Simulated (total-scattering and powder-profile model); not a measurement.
# PbS: the same powder, randomly packed and textured

PbS in the orthorhombic space group Pma2, with a = 7.004 Å, b = 6.146 Å and c = 6.277 Å (computed by DFT). The lines were simulated for X-rays of 0.4138 Å, once for crystallites that point in all directions alike and once for a sample with a preferred orientation. Lines that stand closer than their width are drawn as one, and each pattern is scaled to its own strongest.

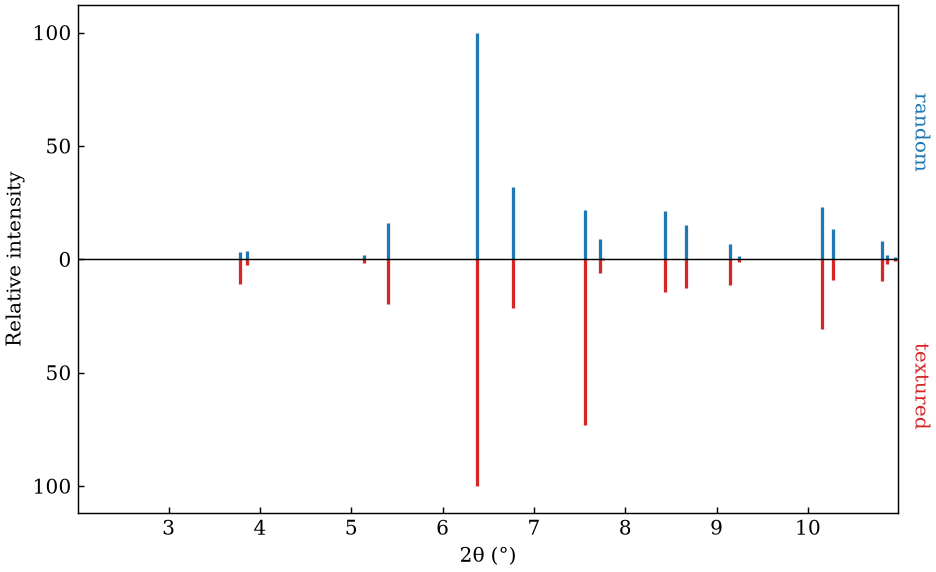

The clearest sign is the peak at 7.6°, (002): 22 % of the strongest in the random powder, 73 % in the textured one. The texture follows the March–Dollase function with parameter 0.7, under 1: crystallites lie mostly with (001) planes parallel to the sample's surface, as plates do, and reflections of planes near to them gain. This is not the usual form of PbS, which has the space group Fm3̄m.
